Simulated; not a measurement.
# As2H3 (doublet): correlated methods under varied settings at distance As1–As2 = 4.395 Å

Aim: run As2H3 (doublet) at one geometry under a spread of methods and options, and see what each costs and gives.

Program: an electronic-structure code, Gaussian basis. Level of theory: the settings change from run to run. These are calculated values, not measurements.

34 further runs of the same task are left out: 5 for a known fault of the program, 22 that didn't finish, 7 set aside as unsound or not needed.

## 1. What is computed

The geometry derives from a PBE0/def2-TZVP stationary point (not a proven minimum). One bond is set to the value named and the two fragments are kept rigid. No spin-orbit coupling is included. The filled d shell of As may be among the frozen orbitals whatever the setting's name suggests; the logs give the count.

5 atoms, charge 0, spin multiplicity 2.

Atoms are counted from 1 here; the program's logs count them from 0.

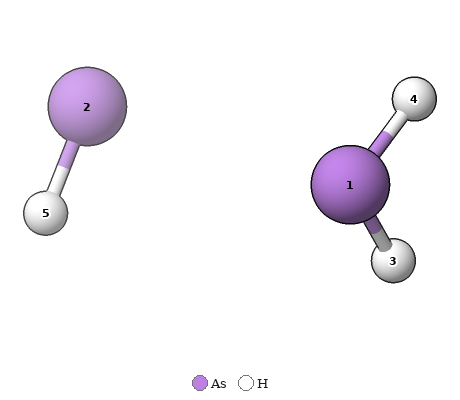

The geometry (arsenic purple, hydrogen white); atoms are numbered from 1 in the order of the file.

## 2. MRCISD+Q(relaxed)(3,4)/STO-3G

Input file in.yaml:

```yaml
crystal:
  periodic: [false, false, false]
  atoms:
    - {symbol: As, position_ang: [0.423544, -0.120742, 1.707904]}
    - {symbol: As, position_ang: [0.304633, -0.245211, -2.683723]}
    - {symbol: H, position_ang: [-0.916929, 0.586951, 1.861509]}
    - {symbol: H, position_ang: [-0.200340, -1.500539, 1.860936]}
    - {symbol: H, position_ang: [0.389094, 1.279542, -2.746626]}
basis:
  gaussian: {orbitals: STO-3G, fitting: {mean_field: def2-universal-jkfit}}
magnetization: {spin_polarized: false, initial_magnetization: 1}
correlation: {method: fic_mrcisd_q_relaxed, electrons: valence, active_space: {window: {electrons: 3, orbitals: 4}}}
accuracy: high
scf: {lower_state_search: full}
```

Run with:

```sh
dft run in.yaml --threads 1 --pin off --events-out ev --progress --plain --max-ram 2393MiB
```

The log of the run (excerpt; [...] marks lines left out):

```text
Functional definition: HF
  name "HF"
  cite "Fock, Z. Phys. 61, 126 (1930) doi:10.1007/BF01340294"
  parent pbe
[...]
586 factors; integrals over basis functions are off by at most 1.7e-2 eV
[...]
mean field -120278.41060191 eV, -4420.1500619852 hartree, gradient 1.9e-8 eV, S^2 0.750000; 13 other end points of the search recorded, 0 dependent functions left out
reference -120278.41060191 eV, -4420.1500619852 hartree; 35, 34 occupied and 4, 5 virtual orbitals, 586 factors
state -120280.70124541 eV, -4420.2342415813 hartree
contracted CI cycle   1: correlation 0.00000000 eV, 0.0000000000 hartree, residual 7.56e0 eV
contracted CI cycle   2: correlation -1.73308026 eV, -0.0636895249 hartree, residual 1.22e0 eV
contracted CI cycle   3: correlation -1.77408859 eV, -0.0651965533 hartree, residual 3.51e-1 eV
contracted CI cycle   4: correlation -1.77679247 eV, -0.0652959188 hartree, residual 1.02e-1 eV
contracted CI cycle   5: correlation -1.77707172 eV, -0.0653061813 hartree, residual 4.04e-2 eV
contracted CI cycle   6: correlation -1.77711677 eV, -0.0653078366 hartree, residual 1.42e-2 eV
contracted CI cycle   7: correlation -1.77712196 eV, -0.0653080273 hartree, residual 5.17e-3 eV
contracted CI cycle   8: correlation -1.77712275 eV, -0.0653080564 hartree, residual 2.86e-3 eV
contracted CI cycle   9: correlation -1.77712300 eV, -0.0653080657 hartree, residual 1.29e-3 eV
contracted CI cycle  10: correlation -1.77712305 eV, -0.0653080674 hartree, residual 5.44e-4 eV
contracted CI cycle  11: correlation -1.77712305 eV, -0.0653080676 hartree, residual 2.01e-4 eV
contracted CI cycle  12: correlation -1.77712305 eV, -0.0653080677 hartree, residual 7.96e-5 eV
contracted CI cycle  13: correlation -1.77712305 eV, -0.0653080677 hartree, residual 2.11e-5 eV
contracted CI cycle  14: correlation -1.77712305 eV, -0.0653080677 hartree, residual 7.56e-6 eV
state -120280.70124541 eV, -4420.2342415813 hartree; corrected -120282.58438804 eV, -4420.3034457964 hartree
WARN: 1 active orbitals are nearly empty or full. The corrections depend on them more than the energy does, and are more stable in an active space without them
Total energy: -120282.58438804 eV, -4420.3034457964 hartree
```

It took 11 s on 1 thread of Arm Neoverse V1, shared host.

From the report: 24 determinants; active occupations 1.07, 1.00, 0.93, 0.00. The report marks this result as in doubt.

## 3. CCSDT on UHF/STO-3G

Input file in.yaml:

```yaml
crystal:
  periodic: [false, false, false]
  atoms:
    - {symbol: As, position_ang: [0.423544, -0.120742, 1.707904]}
    - {symbol: As, position_ang: [0.304633, -0.245211, -2.683723]}
    - {symbol: H, position_ang: [-0.916929, 0.586951, 1.861509]}
    - {symbol: H, position_ang: [-0.200340, -1.500539, 1.860936]}
    - {symbol: H, position_ang: [0.389094, 1.279542, -2.746626]}
basis:
  gaussian: {orbitals: STO-3G}
magnetization: {spin_polarized: true, initial_magnetization: 1}
correlation: {method: ccsdt, electrons: outside_noble_gas}
scf: {omitted_lower_state_checks: [cluster_reference]}
```

Launched as before.

The log of the run (excerpt; [...] marks lines left out):

```text
Functional definition: HF
  name "HF"
  cite "Fock, Z. Phys. 61, 126 (1930) doi:10.1007/BF01340294"
  parent pbe
[...]
449 factors; integrals over basis functions are off by at most 4.2e-8 eV
[...]
mean field -120280.81288967 eV, -4420.2383444322 hartree, gradient 1.8e-6 eV, S^2 1.768994; 10 other end points of the search recorded, 0 dependent functions left out
28 core orbitals not correlated: weight in the atoms' cores, before any rotation towards them, 0.992 or more for the frozen orbitals, at most 0.004 for the correlated occupied ones
reference -120280.81288967 eV, -4420.2383444322 hartree; 7, 6 occupied and 4, 5 virtual orbitals, 449 factors
second order -1.07276698 eV of doubles, -0.00000000 eV of singles
cycle   1  -1.44917547 eV  change   -3.8e-1 eV  update   5.6e-2
[...]
cycle  42  -1.70334956 eV  change   -2.4e-7 eV  update   7.6e-7
Total energy: -120282.51623923 eV, -4420.3009413740 hartree
Checks for a lower state left out: cluster_reference
```

Run time: 4 s. Hardware: 1 thread of Arm Neoverse V1, shared host.

From the report: ⟨S²⟩ of the determinant 1.769 (pure doublet: 0.75); correlation -1.7033 eV; T1 0.007; largest double amplitude 0.24. The determinant is far from a pure spin state, so its energy mixes those of several spin states (harmless only where they are near-degenerate, as at dissociation).

## 4. CCSD(T) on UHF/STO-3G

Edit in.yaml of step 3 so:

```diff
@@ -11,3 +11,3 @@
 magnetization: {spin_polarized: true, initial_magnetization: 1}
-correlation: {method: ccsdt, electrons: outside_noble_gas}
-scf: {omitted_lower_state_checks: [cluster_reference]}
+correlation: {method: ccsd_t, electrons: all}
+output: {forces: true}
```

Same command.

The log of the run (excerpt; [...] marks lines left out):

```text
Functional definition: HF
  name "HF"
  cite "Fock, Z. Phys. 61, 126 (1930) doi:10.1007/BF01340294"
  parent pbe
[...]
384 factors; integrals over basis functions are off by at most 9.8e-6 eV
[...]
mean field -120280.81282751 eV, -4420.2383421478 hartree, gradient 1.8e-6 eV, S^2 1.768994; 13 other end points of the search recorded, 0 dependent functions left out
determinant -120280.81282751 eV, -4420.2383421478 hartree, with singles and doubles -120282.54884159 eV, -4420.3021394886 hartree
determinant -120279.96563830 eV, -4420.2072085185 hartree, with singles and doubles -120282.46598548 eV, -4420.2990945826 hartree
determinant -120279.95522453 eV, -4420.2068258195 hartree, with singles and doubles -120282.45528961 eV, -4420.2987015168 hartree
determinant -120278.44546424 eV, -4420.1513431523 hartree, with singles and doubles -120280.66929415 eV, -4420.2330673943 hartree
[...]
reference -120280.81282751 eV, -4420.2383421478 hartree; 35, 34 occupied and 4, 5 virtual orbitals, 384 factors
second order -1.11096513 eV of doubles, -0.00000000 eV of singles
cycle   1  -1.73621406 eV  change   -7.6e-7 eV  update   3.0e-6
cycle   2  -1.73621419 eV  change   -1.3e-7 eV  update   2.2e-6
perturbative correction -0.00193127 eV, -0.0000709728 hartree
[...]
Total energy: -120282.55097297 eV, -4420.3022178152 hartree
Atom 0 at     0.423544    -0.120742     1.707904 Å, force    -0.567290    -0.177227     0.052172 eV/Å
Atom 1 at     0.304633    -0.245211    -2.683723 Å, force     0.029159     0.564429     0.011951 eV/Å
Atom 2 at    -0.916929     0.586951     1.861509 Å, force     0.463846    -0.421352    -0.044159 eV/Å
Atom 3 at    -0.200340    -1.500539     1.860936 Å, force     0.101974     0.596104    -0.040169 eV/Å
Atom 4 at     0.389094     1.279542    -2.746626 Å, force    -0.027689    -0.561954     0.020206 eV/Å
Dipole moment:    -0.151210     0.069241     0.019268 e Å
```

It took 56 s on 1 thread of Arm Neoverse V1, shared host.

From the report: ⟨S²⟩ of the determinant 1.769 (pure doublet: 0.75); correlation -1.7381 eV; T1 0.003; largest double amplitude 0.10. The determinant is far from a pure spin state, so its energy mixes those of several spin states (harmless only where they are near-degenerate, as at dissociation).

## 5. BCCD/cc-pVDZ

Edit in.yaml of step 4 so:

```diff
@@ -9,5 +9,5 @@
 basis:
-  gaussian: {orbitals: STO-3G}
+  gaussian: {orbitals: cc-pVDZ}
 magnetization: {spin_polarized: true, initial_magnetization: 1}
-correlation: {method: ccsd_t, electrons: all}
-output: {forces: true}
+hamiltonian: {xc: {name: PBE0}}
+correlation: {method: bccd, electrons: outside_noble_gas}
```

Launched as before.

The log of the run (excerpt; [...] marks lines left out):

```text
Functional definition: PBE0
  name "PBE0"
  cite "Adamo & Barone, J. Chem. Phys. 110, 6158 (1999) doi:10.1063/1.478522"
  cite "Perdew, Burke & Ernzerhof, Phys. Rev. Lett. 77, 3865 (1996) doi:10.1103/PhysRevLett.77.3865"
  parent pbe
[...]
791 factors; integrals over basis functions are off by at most 1.3e-3 eV
[...]
mean field -121712.52334615 eV, -4472.8527332594 hartree, gradient 2.2e-6 eV, S^2 1.705118; 4 other end points of the search recorded, 0 dependent functions left out
28 core orbitals not correlated: weight in the atoms' cores, before any rotation towards them, 1.000 or more for the frozen orbitals, at most 0.000 for the correlated occupied ones
reference -121635.66196782 eV, -4470.0281297045 hartree; 7, 6 occupied and 34, 35 virtual orbitals, 791 factors
second order -4.91010609 eV of doubles, -0.19174452 eV of singles
cycle   1  -5.88402556 eV  change   -7.9e-1 eV  update   6.4e-2
[...]
cycle  14  -6.17019102 eV  change    8.3e-6 eV  update   1.2e-5
Total energy: -121641.83215884 eV, -4470.2548800423 hartree
```

Run time: 20 s. Hardware: 1 thread of Arm Neoverse V1, shared host.

From the report: ⟨S²⟩ of the determinant 1.705 (pure doublet: 0.75); correlation -6.1702 eV; largest double amplitude 0.06. The determinant is far from a pure spin state, so its energy mixes those of several spin states (harmless only where they are near-degenerate, as at dissociation).

(Continued in part 2 of 2.)
